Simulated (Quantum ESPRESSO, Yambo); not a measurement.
# MgSiP2 (I-42d): G0W0 with Yambo, start to end, part 2 of 3

How does a plane-wave GW calculation on MgSiP2 (I-42d) run from the first input to the gap?

Quantum ESPRESSO 7.5 and Yambo 5.3.0; LDA and many-body steps on it, plane waves. Known limits of the many-body steps: not at the basis limit.

So far. Step 2 (Ground state): The gap is direct, at Γ.

## (3) Bands along the symmetry lines

Level of this step: DFT, LDA, plane waves, norm-conserving pseudopotentials (Quantum ESPRESSO).

Levels along a band path, at the cheap level, show where the edges lie and whether the meshes to come will hold them.

Input file pw.in:

```
&control
  calculation = 'bands'
  prefix = 'x'
  outdir = 'o'
  pseudo_dir = 'pseudo'
/
&system
  ibrav = 0
  nat = 8
  ntyp = 3
  ecutwfc = 76.0
  nbnd = 30
  force_symmorphic = .true.
/
&electrons
  conv_thr = 1e-9
  electron_maxstep = 80
  diago_full_acc = .true.
  diago_thr_init = 5e-6
/
ATOMIC_SPECIES
  Mg 24.305 Mg.upf
  Si 28.085 Si.upf
  P 30.974 P.upf
CELL_PARAMETERS angstrom
  -2.8605000000 2.8605000000 5.0475000000
  2.8605000000 -2.8605000000 5.0475000000
  2.8605000000 2.8605000000 -5.0475000000
ATOMIC_POSITIONS crystal
  Mg 0.5000000000 0.5000000000 0.0000000000
  Mg 0.2500000000 0.7500000000 0.5000000000
  Si 0.0000000000 0.0000000000 0.0000000000
  Si 0.7500000000 0.2500000000 0.5000000000
  P 0.3750000000 0.3322693242 0.4572693242
  P 0.6677306758 0.1250000000 1.0427306758
  P 0.8750000000 0.9177306758 0.5427306758
  P 0.0822693242 0.6250000000 -0.0427306758
K_POINTS crystal
  76
  0.00000000 0.00000000 0.00000000 1
  0.00000000 0.00000000 0.06250000 1
  0.00000000 0.00000000 0.12500000 1
  0.00000000 0.00000000 0.18750000 1
  0.00000000 0.00000000 0.25000000 1
  0.00000000 0.00000000 0.31250000 1
  0.00000000 0.00000000 0.37500000 1
  0.00000000 0.00000000 0.43750000 1
  0.00000000 0.00000000 0.50000000 1
  0.03125000 0.03125000 0.46875000 1
  0.06250000 0.06250000 0.43750000 1
  0.09375000 0.09375000 0.40625000 1
  0.12500000 0.12500000 0.37500000 1
  0.15625000 0.15625000 0.34375000 1
  0.18750000 0.18750000 0.31250000 1
  0.21875000 0.21875000 0.28125000 1
  0.25000000 0.25000000 0.25000000 1
  0.21875000 0.28125000 0.21875000 1
  0.18750000 0.31250000 0.18750000 1
  0.15625000 0.34375000 0.15625000 1
  0.12500000 0.37500000 0.12500000 1
  0.09375000 0.40625000 0.09375000 1
  0.06250000 0.43750000 0.06250000 1
  0.03125000 0.46875000 0.03125000 1
  0.00000000 0.50000000 0.00000000 1
  0.00000000 0.43750000 0.00000000 1
  0.00000000 0.37500000 0.00000000 1
  0.00000000 0.31250000 0.00000000 1
  0.00000000 0.25000000 0.00000000 1
  0.00000000 0.18750000 0.00000000 1
  0.00000000 0.12500000 0.00000000 1
  0.00000000 0.06250000 0.00000000 1
  0.00000000 0.00000000 0.00000000 1
  0.06250000 0.06250000 -0.06250000 1
  0.12500000 0.12500000 -0.12500000 1
  0.18750000 0.18750000 -0.18750000 1
  0.25000000 0.25000000 -0.25000000 1
  0.31250000 0.31250000 -0.31250000 1
  0.37500000 0.37500000 -0.37500000 1
  0.43750000 0.43750000 -0.43750000 1
  0.50000000 0.50000000 -0.50000000 1
  0.47878648 0.52121352 -0.47878648 1
  0.45757295 0.54242705 -0.45757295 1
  0.43635943 0.56364057 -0.43635943 1
  0.41514591 0.58485410 -0.41514591 1
  0.39393238 0.60606762 -0.39393238 1
  0.37271886 0.62728114 -0.37271886 1
  0.35150533 0.64849467 -0.35150533 1
  0.33029181 0.66970819 -0.33029181 1
  -0.33029181 0.33029181 0.33029181 1
  -0.28900533 0.28900533 0.28900533 1
  -0.24771886 0.24771886 0.24771886 1
  -0.20643238 0.20643238 0.20643238 1
  -0.16514591 0.16514591 0.16514591 1
  -0.12385943 0.12385943 0.12385943 1
  -0.08257295 0.08257295 0.08257295 1
  -0.04128648 0.04128648 0.04128648 1
  0.00000000 0.00000000 0.00000000 1
  -0.00000000 0.00000000 0.50000000 1
  -0.02007295 0.02007295 0.50000000 1
  -0.04014591 0.04014591 0.50000000 1
  -0.06021886 0.06021886 0.50000000 1
  -0.08029181 0.08029181 0.50000000 1
  -0.10036476 0.10036476 0.50000000 1
  -0.12043772 0.12043772 0.50000000 1
  -0.14051067 0.14051067 0.50000000 1
  -0.16058362 0.16058362 0.50000000 1
  0.50000000 0.50000000 -0.16058362 1
  0.50000000 0.50000000 -0.20301067 1
  0.50000000 0.50000000 -0.24543772 1
  0.50000000 0.50000000 -0.28786476 1
  0.50000000 0.50000000 -0.33029181 1
  0.50000000 0.50000000 -0.37271886 1
  0.50000000 0.50000000 -0.41514591 1
  0.50000000 0.50000000 -0.45757295 1
  0.50000000 0.50000000 -0.50000000 1
```

The run is started by

```bash
> OMP_NUM_THREADS=1 mpirun -n 32 pw.x -nk 32 -in pw.in > pw.out
```

The program printed:

```text
[banner, memory and clock lines left out]
Program PWSCF v.7.5 starts

     Atomic positions and unit cell read from directory:
     o/x.save/

     Message from routine setup:
     using ibrav=0 with symmetry is DISCOURAGED, use correct ibrav instead

     G-vector sticks info

     bravais-lattice index     =            0
     lattice parameter (alat)  =      12.2238  a.u.
     unit-cell volume          =    1114.8510 (a.u.)^3
     number of atoms/cell      =            8
     number of atomic types    =            3
     number of electrons       =        48.00
     number of Kohn-Sham states=           30
     kinetic-energy cutoff     =      76.0000  Ry
     charge density cutoff     =     304.0000  Ry
     Exchange-correlation= SLA  PW   NOGX NOGC
                           (   1   4   0   0   0   0   0)

     celldm(1)=  12.223793  celldm(2)=   0.000000  celldm(3)=   0.000000
     celldm(4)=   0.000000  celldm(5)=   0.000000  celldm(6)=   0.000000

     crystal axes: (cart. coord. in units of alat)
               a(1) = (  -0.442216   0.442216   0.780314 )
               a(2) = (   0.442216  -0.442216   0.780314 )
               a(3) = (   0.442216   0.442216  -0.780314 )

     reciprocal axes: (cart. coord. in units 2 pi/alat)
               b(1) = (  0.000000  1.130668  0.640768 )
               b(2) = (  1.130668  0.000000  0.640768 )
               b(3) = (  1.130668  1.130668  0.000000 )
     Pseudo is Norm-conserving, Zval = 10.0
     Generated using ONCVPSP code by D. R. Hamann
     Using radial grid of 1510 points,  4 beta functions with:
     Pseudo is Norm-conserving + core correction, Zval =  4.0
     Generated using ONCVPSP code by D. R. Hamann
     Using radial grid of 1510 points,  6 beta functions with:
     Pseudo is Norm-conserving + core correction, Zval =  5.0
     Generated using ONCVPSP code by D. R. Hamann
     Using radial grid of 1298 points,  6 beta functions with:
     Mg               10.00    24.30500     Mg( 1.00)
     Si                4.00    28.08500     Si( 1.00)
     P                 5.00    30.97400     P ( 1.00)

      4 Sym. Ops. (no inversion) found

   Cartesian axes

     site n.     atom                  positions (alat units)
         1        Mg     tau(   1) = (   0.0000000   0.0000000   0.7803136  )
         2        Mg     tau(   2) = (   0.4422164  -0.0000000   0.3901568  )
         3        Si     tau(   3) = (   0.0000000   0.0000000   0.0000000  )
         4        Si     tau(   4) = (   0.0000000   0.4422164   0.3901568  )
         5        P      tau(   5) = (   0.1833158   0.2211082   0.1950784  )
         6        P      tau(   6) = (   0.2211082   0.7011170  -0.1950784  )
         7        P      tau(   7) = (   0.2589006   0.2211082   0.9753920  )
         8        P      tau(   8) = (   0.2211082  -0.2589006   0.5852352  )

     number of k points=    76
                       cart. coord. in units 2pi/alat
        k(    1) = (   0.0000000   0.0000000   0.0000000), wk =   0.0263158
        k(    2) = (   0.0706668   0.0706668   0.0000000), wk =   0.0263158
        k(    3) = (   0.1413335   0.1413335   0.0000000), wk =   0.0263158
[...]
[... 64 further rows ...]
        k(   75) = (   0.0479709   0.0479709   0.6407680), wk =   0.0263158
        k(   76) = (   0.0000000   0.0000000   0.6407680), wk =   0.0263158

     Dense  grid:    99677 G-vectors     FFT dimensions: (  72,  72,  72)

     The potential is recalculated from file :
     o/x.save/charge-density

     Starting wfcs are   34 randomized atomic wfcs

     Band Structure Calculation

     End of band structure calculation

          k = 0.0000 0.0000 0.0000 ( 12431 PWs)   bands (ev):

   -69.0124 -69.0123 -36.4808 -36.4789 -36.4297 -36.4297 -36.4285 -36.4285
    -7.1508  -4.2590  -4.2590  -4.0645  -3.0740   0.2877   1.0238   1.0238
     1.3529   2.0119   2.4130   3.4588   3.4588   4.8938   4.8938   5.2150
     6.3820   7.4412   7.9837   8.9982   8.9982   9.0626

          k = 0.0707 0.0707 0.0000 ( 12425 PWs)   bands (ev):

[...]
6.4798   7.5744   8.1348   8.9408   8.9979   9.1794

          k = 0.1413 0.1413 0.0000 ( 12445 PWs)   bands (ev):

[...]
6.6930   7.9749   8.3471   8.9917   9.0047   9.3489

[...]
k =-0.0000-0.0000 0.4005 ( 12454 PWs)   bands (ev):

[...]
k = 0.0480-0.0000 0.6408 ( 12455 PWs)   bands (ev):

[...]
k = 0.0959-0.0000 0.6408 ( 12475 PWs)   bands (ev):

[...]
k = 0.1439-0.0000 0.6408 ( 12493 PWs)   bands (ev):

[...]
k = 0.7469-0.0000-0.0000 ( 12477 PWs)   bands (ev):

[...]
k = 0.6535-0.0000-0.0000 ( 12475 PWs)   bands (ev):

[...]
k = 0.5602 0.0000-0.0000 ( 12457 PWs)   bands (ev):

[...]
k = 0.4668-0.0000-0.0000 ( 12447 PWs)   bands (ev):

[...]
k = 0.3735 0.0000-0.0000 ( 12453 PWs)   bands (ev):

[...]
k = 0.2801 0.0000-0.0000 ( 12441 PWs)   bands (ev):

[...]
k = 0.1867 0.0000-0.0000 ( 12427 PWs)   bands (ev):

[...]
k = 0.6107 0.5199-0.0000 ( 12456 PWs)   bands (ev):

[...]
k = 0.6788 0.4519-0.0000 ( 12460 PWs)   bands (ev):

[...]
k = 0.0480 0.0480 0.6408 ( 12474 PWs)   bands (ev):

[...]
6.9796   6.9796   7.2444   7.2444   9.1957   9.1960

          k = 0.0000 0.0000 0.6408 ( 12434 PWs)   bands (ev):

[...]
-6.1702  -6.1702  -4.3492  -4.3492  -1.0374  -1.0374   1.8193   1.8193
     2.2822   2.2822   3.2626   3.2627   3.3100   3.3100   4.6200   4.6200
     7.0553   7.0553   7.1007   7.1007   9.1678   9.1678

     XML data file, pseudopotentials, collected wavefunctions
```

Run time: 11 s. Hardware: 32 MPI ranks of Arm Neoverse V2, shared host; peak memory 4.2 GiB.

This step gave:

- gap: 1.167 eV
- k of the valence top: 0, 0, 0
- k of the conduction bottom: 0, 0, 0
- least direct gap: 1.167 eV

The gap is 1.167 eV, as in the run before at this level.

Electronic bands along the path, in eV, zero at the top of the highest filled band:

```csv
point,band 21,band 22,band 23,band 24,band 25,band 26,band 27,band 28
Γ,-1.76,-0.32,-0.32,0.00,1.17,2.23,2.77,3.78
X,-0.90,-0.90,-0.39,-0.39,2.23,2.23,3.25,3.25
P,-0.78,-0.78,-0.78,-0.78,2.56,2.56,3.09,3.09
N,-1.38,-1.18,-0.67,-0.56,2.66,3.22,3.30,4.03
Γ,-1.76,-0.32,-0.32,0.00,1.17,2.23,2.77,3.78
M,-1.91,-1.91,-0.59,-0.59,1.84,1.84,1.89,1.89
S,-1.66,-1.28,-0.78,-0.20,1.77,2.80,3.10,3.23
jump to S0,-1.66,-1.28,-0.78,-0.20,1.77,2.80,3.10,3.23
Γ,-1.76,-0.32,-0.32,0.00,1.17,2.23,2.77,3.78
jump to X,-0.90,-0.90,-0.39,-0.39,2.23,2.23,3.25,3.25
R,-1.01,-1.01,-0.53,-0.53,2.45,2.45,3.54,3.54
jump to G,-1.01,-1.01,-0.53,-0.53,2.45,2.45,3.54,3.54
M,-1.91,-1.91,-0.59,-0.59,1.84,1.84,1.89,1.89
```

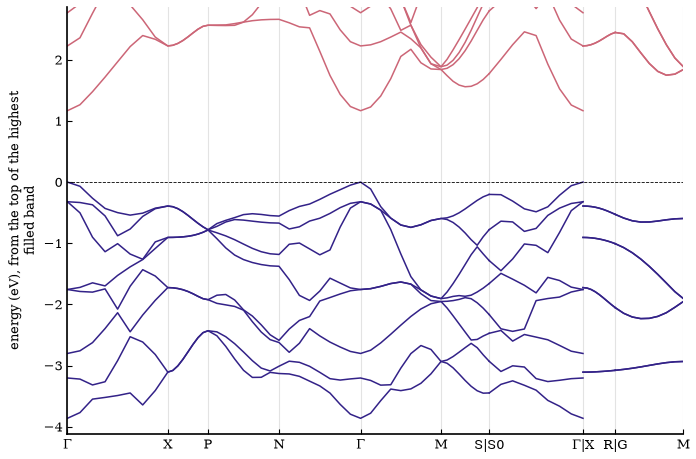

Electronic bands along the path; lines of filled and empty bands in two colours.

## (4) Empty states on the mesh, 4×4×4 mesh, 137 bands

The sums over transitions need many empty states on a uniform mesh; this step solves for them.

Input file pw.in:

```
&control
  calculation = 'nscf'
  prefix = 'x'
  outdir = 'o'
  pseudo_dir = 'pseudo'
/
&system
  ibrav = 0
  nat = 8
  ntyp = 3
  ecutwfc = 76.0
  nbnd = 137
  force_symmorphic = .true.
/
&electrons
  conv_thr = 1e-9
  electron_maxstep = 80
  diago_full_acc = .true.
  diago_thr_init = 5e-6
/
ATOMIC_SPECIES
  Mg 24.305 Mg.upf
  Si 28.085 Si.upf
  P 30.974 P.upf
CELL_PARAMETERS angstrom
  -2.8605000000 2.8605000000 5.0475000000
  2.8605000000 -2.8605000000 5.0475000000
  2.8605000000 2.8605000000 -5.0475000000
ATOMIC_POSITIONS crystal
  Mg 0.5000000000 0.5000000000 0.0000000000
  Mg 0.2500000000 0.7500000000 0.5000000000
  Si 0.0000000000 0.0000000000 0.0000000000
  Si 0.7500000000 0.2500000000 0.5000000000
  P 0.3750000000 0.3322693242 0.4572693242
  P 0.6677306758 0.1250000000 1.0427306758
  P 0.8750000000 0.9177306758 0.5427306758
  P 0.0822693242 0.6250000000 -0.0427306758
K_POINTS automatic
  4 4 4 0 0 0
```

The run is started by

```bash
> OMP_NUM_THREADS=1 mpirun -n 32 pw.x -nk 4 -in pw.in > pw.out
```

The program printed:

```text
[banner, memory and clock lines left out]
Program PWSCF v.7.5 starts

     Atomic positions and unit cell read from directory:
     o/x.save/

     Message from routine setup:
     using ibrav=0 with symmetry is DISCOURAGED, use correct ibrav instead

     bravais-lattice index     =            0
     lattice parameter (alat)  =      12.2238  a.u.
     unit-cell volume          =    1114.8510 (a.u.)^3
     number of atoms/cell      =            8
     number of atomic types    =            3
     number of electrons       =        48.00
     number of Kohn-Sham states=          137
     kinetic-energy cutoff     =      76.0000  Ry
     charge density cutoff     =     304.0000  Ry
     Exchange-correlation= SLA  PW   NOGX NOGC
                           (   1   4   0   0   0   0   0)

     celldm(1)=  12.223793  celldm(2)=   0.000000  celldm(3)=   0.000000
     celldm(4)=   0.000000  celldm(5)=   0.000000  celldm(6)=   0.000000

     crystal axes: (cart. coord. in units of alat)
               a(1) = (  -0.442216   0.442216   0.780314 )
               a(2) = (   0.442216  -0.442216   0.780314 )
               a(3) = (   0.442216   0.442216  -0.780314 )

     reciprocal axes: (cart. coord. in units 2 pi/alat)
               b(1) = (  0.000000  1.130668  0.640768 )
               b(2) = (  1.130668  0.000000  0.640768 )
               b(3) = (  1.130668  1.130668  0.000000 )
     Pseudo is Norm-conserving, Zval = 10.0
     Generated using ONCVPSP code by D. R. Hamann
     Using radial grid of 1510 points,  4 beta functions with:
     Pseudo is Norm-conserving + core correction, Zval =  4.0
     Generated using ONCVPSP code by D. R. Hamann
     Using radial grid of 1510 points,  6 beta functions with:
     Pseudo is Norm-conserving + core correction, Zval =  5.0
     Generated using ONCVPSP code by D. R. Hamann
     Using radial grid of 1298 points,  6 beta functions with:
     Mg               10.00    24.30500     Mg( 1.00)
     Si                4.00    28.08500     Si( 1.00)
     P                 5.00    30.97400     P ( 1.00)

      4 Sym. Ops. (no inversion) found

   Cartesian axes

     site n.     atom                  positions (alat units)
         1        Mg     tau(   1) = (   0.0000000   0.0000000   0.7803136  )
         2        Mg     tau(   2) = (   0.4422164  -0.0000000   0.3901568  )
         3        Si     tau(   3) = (   0.0000000   0.0000000   0.0000000  )
         4        Si     tau(   4) = (   0.0000000   0.4422164   0.3901568  )
         5        P      tau(   5) = (   0.1833158   0.2211082   0.1950784  )
         6        P      tau(   6) = (   0.2211082   0.7011170  -0.1950784  )
         7        P      tau(   7) = (   0.2589006   0.2211082   0.9753920  )
         8        P      tau(   8) = (   0.2211082  -0.2589006   0.5852352  )

     number of k points=    14
                       cart. coord. in units 2pi/alat
        k(    1) = (   0.0000000   0.0000000   0.0000000), wk =   0.0312500
        k(    2) = (   0.2826671   0.2826671   0.0000000), wk =   0.1250000
        k(    3) = (  -0.5653341  -0.5653341   0.0000000), wk =   0.0625000
[...]
k(   13) = (  -1.1306682  -1.1306682  -0.6407680), wk =   0.0312500
        k(   14) = (   0.2826671   0.5653341  -0.1601920), wk =   0.2500000

     Dense  grid:    99677 G-vectors     FFT dimensions: (  72,  72,  72)

     The potential is recalculated from file :
     o/x.save/charge-density

     Starting wfcs are   34 randomized atomic wfcs +  103 random wfcs

     Band Structure Calculation

     End of band structure calculation

          k = 0.0000 0.0000 0.0000 ( 12431 PWs)   bands (ev):

   -69.0124 -69.0123 -36.4808 -36.4789 -36.4297 -36.4297 -36.4285 -36.4285
    -7.1508  -4.2590  -4.2590  -4.0645  -3.0740   0.2877   1.0238   1.0238
     1.3529   2.0119   2.4130   3.4588   3.4588   4.8938   4.8938   5.2150
[...]
[... 6 further rows ...]
[...]
42.4068

          k = 0.2827 0.2827 0.0000 ( 12457 PWs)   bands (ev):

[...]
[... 6 further rows ...]
[...]
41.8848

          k =-0.5653-0.5653 0.0000 ( 12458 PWs)   bands (ev):

[...]
25.5813  25.5813  26.0482  26.0482  26.1267  26.1267  26.8771  26.8771
     [... 6 further rows ...]
    39.7174  39.7174  40.4595  40.4595  40.7757  40.7757  42.0561  42.0562
    42.5569

          k = 0.2827 0.0000 0.1602 ( 12446 PWs)   bands (ev):

     [... further k-points ...]

     highest occupied, lowest unoccupied level (ev):     5.2150    6.3820

     XML data file, pseudopotentials, collected wavefunctions
```

The job ended after 15 s (32 MPI ranks; peak memory 2.2 GiB).

Numbers from this step:

| Property | Result |
| --- | --- |
| gap | 1.167 eV |
| k of the valence top | 0, 0, 0 |
| k of the conduction bottom | 0, 0, 0 |
| least direct gap | 1.167 eV |
| k points computed | 14 |
| lowest point of the top converged band, above the valence top | 36.67 eV |

On this mesh the gap is 1.167 eV.

(Part 2 of 3 ends here.)

[Paths, hosts, dates, memory and timing lines, banners, echoed tables and standing remarks are left out of the program output.]

[Logs are printed without paths, hosts, clocks, repeated set-up lines and the standing remarks that a program may print on its own settings, such as how far it seeks lower states.]

[Runs of the session that timed out or met a known fault of the program may be left out.]

[Hosts, paths, dates, database ids (printed as entryN), source tags and the programs' standing remarks are cut or masked in the printed files.]
